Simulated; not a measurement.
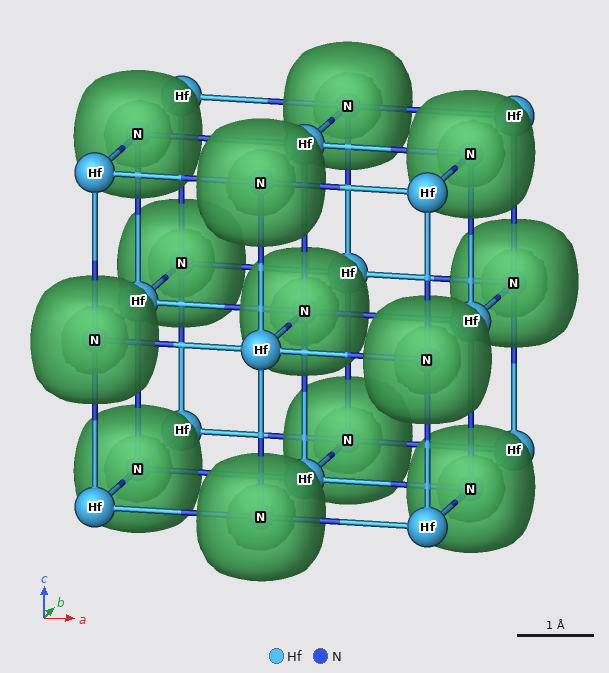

*HfN. Isosurface of the electron localisation function at 0.7 (green), seen slightly off an axis. Core shells and regions of very low density are left out. Sticks mark near contacts.*

Space group Fm-3m; computed pressure about −9 GPa in this cell; computed without spin polarisation.

The calculation used DFT, r2SCAN, PAW with the program's default frozen-core files, scalar-relativistic.

Core electrons are frozen (PAW), and the valence fields are smoothed inside the atomic spheres.

The calculation's input:

```
crystal:
  lattice:
    - [0.0, 2.2887270932, 2.2887270932]
    - [2.2887270932, 0.0, 2.2887270932]
    - [2.2887270932, 2.2887270932, 0.0]
  atoms:
    - { symbol: Hf, position: [0.0, 0.0, 0.0] }
    - { symbol: "N", position: [0.5, 0.5, 0.5] }
kpoints:
  mp_grid: { grid: [10, 10, 10] }
scf:
  occupations: { method: fermi_dirac, width: 0.03 }
hamiltonian:
  xc: r2scan
  pseudopotentials: { kind: paw }
output:
  forces: true
  stress: true
  eigenvalues: true
  efg: { contact_densities: true }
  write_density: true
  write_potential: true
  elf: true
  volumetric_format: npy
```

Run with:

```sh
dft run input.yaml --threads 1 --pin off --max-ram 2048MiB --backend cpu --events-out ev --progress --plain --runs-dir out
```

Below, planes, directions and counts refer to the conventional cell (a = 4.58 Å, b = 4.58 Å, c = 4.58 Å, α = 90.00°, β = 90.00°, γ = 90.00°).

Q: Identify the bonds, lone pairs and shells in this picture.

A: The ELF exceeds this value in four regions wrapped around N (the valence shell of each), counted in one cell of 8 atoms. Any copies at cell faces, edges or corners count once.

Values along the shortest contacts:
Hf–N (2.29 Å): the ELF peaks at about 0.80 in the valence shell of N, 0.7 Å from its nucleus, and is about 0.15 at the midpoint (no shared electron pair shows on this line).

Q: Does the calculation make it a metal, or give it a gap?

A: It is metallic or semimetallic at this level of theory: no gap opens.

The run behind this (2 atoms in its input) needed 6.7 s of wall time on one thread of Arm Neoverse V1, with a peak memory of 0.41 GiB. The host was shared with other jobs. The program was a development build.
